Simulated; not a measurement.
# C₃H₉ClHfS₃: a spread of methods and bases

Aim: run C₃H₉ClHfS₃ under a spread of inputs, and see what each costs and gives.

Method: the settings change from run to run; program: unnamed code, Gaussian basis.

### 1 The geometry

An earlier PBE0-D4 in a triple-zeta def2 set relaxation fixed the geometry. Hf takes a core potential in def2 sets; no spin-orbit term is included.

17 atoms, charge 0, spin multiplicity 1.

Atoms are counted from 1 here; the program's logs count them from 0.

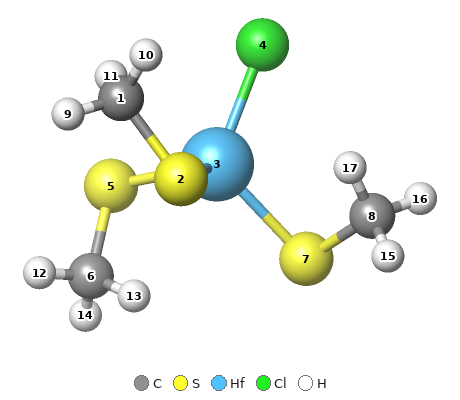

The structure; carbon grey, sulfur yellow, hafnium blue, chlorine green, hydrogen white; atoms are numbered from 1 in the order of the file.

As a file:

```
atom    x (Å)    y (Å)    z (Å)
  C1   0.6531  -2.2073  -1.4688
  S2   0.9654  -1.4214   0.1527
 Hf3  -0.7529   0.2505  -0.1467
 Cl4  -2.8056  -0.7686  -0.6681
  S5  -0.0966   1.7267  -1.9324
  C6   1.5303   2.1218  -1.1957
  S7  -0.8101   1.4953   1.9052
  C8  -1.4260   0.0437   2.8307
  H9   1.6070  -2.3196  -1.9823
 H10   0.1965  -3.1831  -1.3122
 H11  -0.0032  -1.6158  -2.1147
 H12   2.3147   1.6905  -1.8151
 H13   1.6467   1.7414  -0.1771
 H14   1.6285   3.2060  -1.1652
 H15  -0.7404  -0.1576   3.6522
 H16  -2.4204   0.2649   3.2142
 H17  -1.4871  -0.8675   2.2234
```

### 2 r2SCAN0/def2-TZVPP

This run has atoms shaken by 0.15 Å, finite nuclei, high accuracy.

File in.yaml:

```yaml
crystal:
  periodic: [false, false, false]
  atoms:
    - {symbol: C, position_ang: [0.468230, -2.425313, -1.607310]}
    - {symbol: S, position_ang: [0.987149, -1.304277, 0.196561]}
    - {symbol: Hf, position_ang: [-0.815004, 0.118518, -0.022587]}
    - {symbol: Cl, position_ang: [-2.889303, -0.651888, -0.485305]}
    - {symbol: S, position_ang: [-0.214200, 1.573132, -2.058414]}
    - {symbol: C, position_ang: [1.559875, 2.128329, -1.183807]}
    - {symbol: S, position_ang: [-1.085199, 1.371038, 1.779134]}
    - {symbol: C, position_ang: [-1.664942, 0.231818, 2.529051]}
    - {symbol: H, position_ang: [1.551743, -2.056022, -1.995271]}
    - {symbol: H, position_ang: [0.306434, -3.022183, -1.292569]}
    - {symbol: H, position_ang: [0.176918, -1.742434, -2.288263]}
    - {symbol: H, position_ang: [2.360290, 1.650629, -1.918569]}
    - {symbol: H, position_ang: [1.632864, 1.797894, -0.253775]}
    - {symbol: H, position_ang: [1.739897, 3.211740, -1.251760]}
    - {symbol: H, position_ang: [-0.765950, -0.234670, 3.706624]}
    - {symbol: H, position_ang: [-2.277743, 0.241781, 2.969667]}
    - {symbol: H, position_ang: [-1.691521, -1.078085, 2.157608]}
basis:
  gaussian: {orbitals: def2-TZVPP, nuclear_model: gaussian}
hamiltonian: {xc: {name: r2SCAN0}}
accuracy: high
output: {forces: true}
```

Started as:

```bash
$ dft run in.yaml --threads 4 --pin off --events-out ev --progress --plain --max-ram 66560MiB --backend cuda --devices 0, --max-vram 37GiB
```

The program printed, cut to the lines that bear on the results:

```text
Functional definition: r2SCAN0
  name "r2SCAN0"
  cite "Bursch, Neugebauer, Ehlert & Grimme, J. Chem. Phys. 156, 134105 (2022) doi:10.1063/5.0086040"
  cite "Furness, Kaplan, Ning, Perdew & Sun, J. Phys. Chem. Lett. 11, 8208 (2020) doi:10.1021/acs.jpclett.0c02405"
  cite "Furness, Kaplan, Ning, Perdew & Sun, J. Phys. Chem. Lett. 11, 9248 (2020) doi:10.1021/acs.jpclett.0c03077"
  parent r2scan
[...]
7748 factors; integrals over basis functions are off by at most 4.2e-6 eV
[...]
mean field -49578.53959200 eV, -1821.9777244650 hartree, gradient 3.3e-8 eV, S^2 0.000000; 0 other end points of the search recorded, 0 dependent functions left out
[...]
reference -49578.53959295 eV, -1821.9777244999 hartree; 52, 52 occupied and 391, 391 virtual orbitals, 7748 factors
Total energy: -49578.53959295 eV, -1821.9777244999 hartree
Atom 0 at     0.468230    -2.425313    -1.607310 Å, force    17.665125    45.146147   -18.810910 eV/Å
Atom 1 at     0.987149    -1.304277     0.196561 Å, force     0.516068    -2.314159    -1.276055 eV/Å
Atom 2 at    -0.815004     0.118518    -0.022587 Å, force     0.458782    -0.003914    -4.559259 eV/Å
Atom 3 at    -2.889303    -0.651888    -0.485305 Å, force    -1.571107    -0.862395    -0.603974 eV/Å
Atom 4 at    -0.214200     1.573132    -2.058414 Å, force     1.794175     0.204115     2.392997 eV/Å
Atom 5 at     1.559875     2.128329    -1.183807 Å, force     0.163055     0.356546    -7.141361 eV/Å
Atom 6 at    -1.085199     1.371038     1.779134 Å, force     4.275816    11.962730    -3.013378 eV/Å
Atom 7 at    -1.664942     0.231818     2.529051 Å, force    24.580193   -15.105681    -9.354085 eV/Å
Atom 8 at     1.551743    -2.056022    -1.995271 Å, force    -1.602632    -2.796014     1.329395 eV/Å
Atom 9 at     0.306434    -3.022183    -1.292569 Å, force   -11.719359   -42.547364    20.880041 eV/Å
Atom 10 at     0.176918    -1.742434    -2.288263 Å, force    -3.493037     1.376178    -1.657970 eV/Å
Atom 11 at     2.360290     1.650629    -1.918569 Å, force    -1.787172     0.792355     1.962820 eV/Å
Atom 12 at     1.632864     1.797894    -0.253775 Å, force     0.305518    -1.573497     3.893931 eV/Å
Atom 13 at     1.739897     3.211740    -1.251760 Å, force    -0.752740    -0.486287     0.055132 eV/Å
Atom 14 at    -0.765950    -0.234670     3.706624 Å, force    -2.001212     1.139202    -2.680405 eV/Å
Atom 15 at    -2.277743     0.241781     2.969667 Å, force   -27.109422     1.057276    18.432390 eV/Å
Atom 16 at    -1.691521    -1.078085     2.157608 Å, force     0.277951     3.654760     0.150691 eV/Å
Dipole moment:     0.255926    -0.285510     0.162034 e Å
```

It took 16 s on 1 × H100 (card shared with other runs) with 4 threads of AMD EPYC 7R13, shared host; peak host memory 2 GiB.

Largest force 52.001 eV/Å, dipole 2.00 D.

### 3 PBE0-DH/def2-TZVP

Set apart from the defaults: relativity set to none, high accuracy.

File in.yaml:

```yaml
crystal:
  periodic: [false, false, false]
  atoms:
    - {symbol: C, position_ang: [0.653077, -2.207271, -1.468782]}
    - {symbol: S, position_ang: [0.965425, -1.421368, 0.152737]}
    - {symbol: Hf, position_ang: [-0.752861, 0.250489, -0.146721]}
    - {symbol: Cl, position_ang: [-2.805567, -0.768618, -0.668067]}
    - {symbol: S, position_ang: [-0.096649, 1.726673, -1.932435]}
    - {symbol: C, position_ang: [1.530322, 2.121843, -1.195680]}
    - {symbol: S, position_ang: [-0.810061, 1.495333, 1.905228]}
    - {symbol: C, position_ang: [-1.425988, 0.043650, 2.830716]}
    - {symbol: H, position_ang: [1.607030, -2.319568, -1.982314]}
    - {symbol: H, position_ang: [0.196460, -3.183068, -1.312235]}
    - {symbol: H, position_ang: [-0.003173, -1.615811, -2.114749]}
    - {symbol: H, position_ang: [2.314729, 1.690496, -1.815136]}
    - {symbol: H, position_ang: [1.646675, 1.741394, -0.177126]}
    - {symbol: H, position_ang: [1.628502, 3.206029, -1.165218]}
    - {symbol: H, position_ang: [-0.740361, -0.157613, 3.652197]}
    - {symbol: H, position_ang: [-2.420444, 0.264884, 3.214173]}
    - {symbol: H, position_ang: [-1.487125, -0.867484, 2.223402]}
basis:
  gaussian: {orbitals: def2-TZVP}
hamiltonian: {xc: {name: PBE0-DH}, pseudopotentials: {relativity: none}}
accuracy: high
output: {forces: true}
```

Same command.

The program printed, cut to the lines that bear on the results:

```text
Functional definition: PBE0-DH
  name "PBE0-DH"
  cite "Brémond & Adamo, J. Chem. Phys. 135, 024106 (2011) doi:10.1063/1.3604569"
  cite "Perdew, Burke & Ernzerhof, Phys. Rev. Lett. 77, 3865 (1996) doi:10.1103/PhysRevLett.77.3865"
[...]
6185 factors; integrals over basis functions are off by at most 3.9e-6 eV
[...]
mean field -49573.14812398 eV, -1821.7795916696 hartree, gradient 3.4e-8 eV, S^2 0.000000; 0 other end points of the search recorded, 0 dependent functions left out
23 core orbitals not correlated: weight in the atoms' cores, before any rotation towards them, 1.000 or more for the frozen orbitals, at most 0.000 for the correlated occupied ones
reference -49573.14812658 eV, -1821.7795917651 hartree; 29, 29 occupied and 283, 283 virtual orbitals, 6185 factors
second order -51.39672085 eV of doubles, -0.00000000 eV of singles
[...]
Atom 7 at    -1.425988     0.043650     2.830716 Å, force    -0.003074    -0.018666     0.009904 eV/Å
Atom 8 at     1.607030    -2.319568    -1.982314 Å, force    -0.100026     0.012730     0.060883 eV/Å
Atom 9 at     0.196460    -3.183068    -1.312235 Å, force     0.051824     0.104329    -0.011140 eV/Å
Atom 10 at    -0.003173    -1.615811    -2.114749 Å, force     0.065822    -0.060265     0.066028 eV/Å
Atom 11 at     2.314729     1.690496    -1.815136 Å, force    -0.088553     0.046831     0.060505 eV/Å
Atom 12 at     1.646675     1.741394    -0.177126 Å, force    -0.013515     0.039409    -0.104703 eV/Å
Atom 13 at     1.628502     3.206029    -1.165218 Å, force    -0.014962    -0.115048    -0.008245 eV/Å
Atom 14 at    -0.740361    -0.157613     3.652197 Å, force    -0.070733     0.027063    -0.088104 eV/Å
Atom 15 at    -2.420444     0.264884     3.214173 Å, force     0.106888    -0.017407    -0.043219 eV/Å
Atom 16 at    -1.487125    -0.867484     2.223402 Å, force     0.004054     0.092038     0.059398 eV/Å
Dipole moment:     0.283746    -0.173323     0.093938 e Å
```

It took 15 s on 1 × H100 (card shared with other runs) with 4 threads of AMD EPYC 7R13, shared host; peak host memory 4.5 GiB.

Largest force 0.118 eV/Å, dipole 1.66 D.

### 4 BLYP/def2-TZVPP

This run has finite nuclei, D3(BJ) dispersion.

Changes to in.yaml since step 3:

```diff
@@ -21,5 +21,3 @@
 basis:
-  gaussian: {orbitals: def2-TZVP}
-hamiltonian: {xc: {name: PBE0-DH}, pseudopotentials: {relativity: none}}
-accuracy: high
-output: {forces: true}
+  gaussian: {orbitals: def2-TZVPP, nuclear_model: gaussian}
+hamiltonian: {xc: {name: BLYP}, dispersion: d3bj}
```

Same command.

The program printed:

```text
Functional definition: BLYP
  name "BLYP"
  cite "Becke, Phys. Rev. A 38, 3098 (1988) doi:10.1103/PhysRevA.38.3098"
  cite "Lee, Yang & Parr, Phys. Rev. B 37, 785 (1988) doi:10.1103/PhysRevB.37.785"
  parameter beta = 0.0042
  parameter a = 0.04918
  parameter b = 0.132
  parameter c = 0.2533
  parameter d = 0.349
  exchange = b88_x(beta = beta)
  correlation = lyp_c(a = a, b = b, c = c, d = d)
2575 factors; their error is unknown
mean field evaluation 1: about -49577.1121 eV, gradient 9.8e1 eV
mean field evaluation 2: about -49528.1839 eV, gradient 1.6e2 eV
mean field evaluation 4: about -49596.2504 eV, gradient 3.5e1 eV
mean field evaluation 8: about -49599.3704 eV, gradient 3.2e-1 eV
mean field evaluation 16: about -49599.3159 eV, gradient 2.6e-3 eV
mean field -49599.31594511 eV, -1822.7412413591 hartree, gradient 6.9e-5 eV, S^2 0.000000; 0 other end points of the search recorded, 0 dependent functions left out
reference -49599.31644552 eV, -1822.7412597487 hartree; 52, 52 occupied and 391, 391 virtual orbitals, 2575 factors
Total energy: -49600.68807218 eV, -1822.7916660986 hartree
```

It took 4.3 s on 1 × H100 (card shared with other runs) with 4 threads of AMD EPYC 7R13, shared host.

### 5 CCSD(T)/def2-TZVP

Options: charge +1, multiplicity 2, coordinates scaled by 1.12, relativity set to none, 1 DIIS vectors, high accuracy, the search for lower states set to off.

File in.yaml:

```yaml
crystal:
  periodic: [false, false, false]
  atoms:
    - {symbol: C, position_ang: [0.731446, -2.472143, -1.645036]}
    - {symbol: S, position_ang: [1.081276, -1.591932, 0.171066]}
    - {symbol: Hf, position_ang: [-0.843204, 0.280548, -0.164327]}
    - {symbol: Cl, position_ang: [-3.142235, -0.860852, -0.748235]}
    - {symbol: S, position_ang: [-0.108247, 1.933873, -2.164328]}
    - {symbol: C, position_ang: [1.713961, 2.376464, -1.339161]}
    - {symbol: S, position_ang: [-0.907269, 1.674774, 2.133855]}
    - {symbol: C, position_ang: [-1.597107, 0.048888, 3.170402]}
    - {symbol: H, position_ang: [1.799874, -2.597916, -2.220191]}
    - {symbol: H, position_ang: [0.220035, -3.565036, -1.469704]}
    - {symbol: H, position_ang: [-0.003554, -1.809708, -2.368518]}
    - {symbol: H, position_ang: [2.592496, 1.893356, -2.032952]}
    - {symbol: H, position_ang: [1.844276, 1.950361, -0.198381]}
    - {symbol: H, position_ang: [1.823922, 3.590752, -1.305044]}
    - {symbol: H, position_ang: [-0.829205, -0.176527, 4.090460]}
    - {symbol: H, position_ang: [-2.710898, 0.296670, 3.599873]}
    - {symbol: H, position_ang: [-1.665580, -0.971582, 2.490211]}
basis:
  gaussian: {orbitals: def2-TZVP}
total_charge: 1
magnetization: {spin_polarized: true, initial_magnetization: 1}
hamiltonian: {xc: {name: HF}, pseudopotentials: {relativity: none}}
correlation: {method: ccsd_t, diis_vectors: 1}
accuracy: high
scf: {lower_state_search: off}
```

Same command.

The program printed, cut to the lines that bear on the results:

```text
Functional definition: HF
  name "HF"
  cite "Fock, Z. Phys. 61, 126 (1930) doi:10.1007/BF01340294"
  parent pbe
[...]
6209 factors; integrals over basis functions are off by at most 3.9e-6 eV
[...]
mean field -49476.95945430 eV, -1818.2447232578 hartree, gradient 1.3e-8 eV, S^2 0.768652; 0 other end points of the search recorded, 0 dependent functions left out
23 core orbitals not correlated: weight in the atoms' cores, before any rotation towards them, 1.000 or more for the frozen orbitals, at most 0.000 for the correlated occupied ones
reference -49476.95945430 eV, -1818.2447232578 hartree; 29, 28 occupied and 283, 284 virtual orbitals, 6209 factors
second order -40.11280129 eV of doubles, -0.00000000 eV of singles
cycle   1  -41.20143133 eV  change    -1.1e0 eV  update   2.3e-1
[...]
cycle  76  -42.86259816 eV  change   -3.7e-9 eV  update   6.0e-9
perturbative correction -2.28228836 eV, -0.0838725502 hartree
Total energy: -49522.10434081 eV, -1819.9037672369 hartree
Checks for a lower state left out: stability, starts, cluster_reference, orbital_swaps, neighbouring_geometries, increment
```

Wall time 6.4 min (1 × H100 (card shared with other runs) with 4 threads of AMD EPYC 7R13, shared host); peak host memory 2.7 GiB.

⟨S²⟩ 0.769, T1 0.031.

(Part 1 of 2 ends here.)
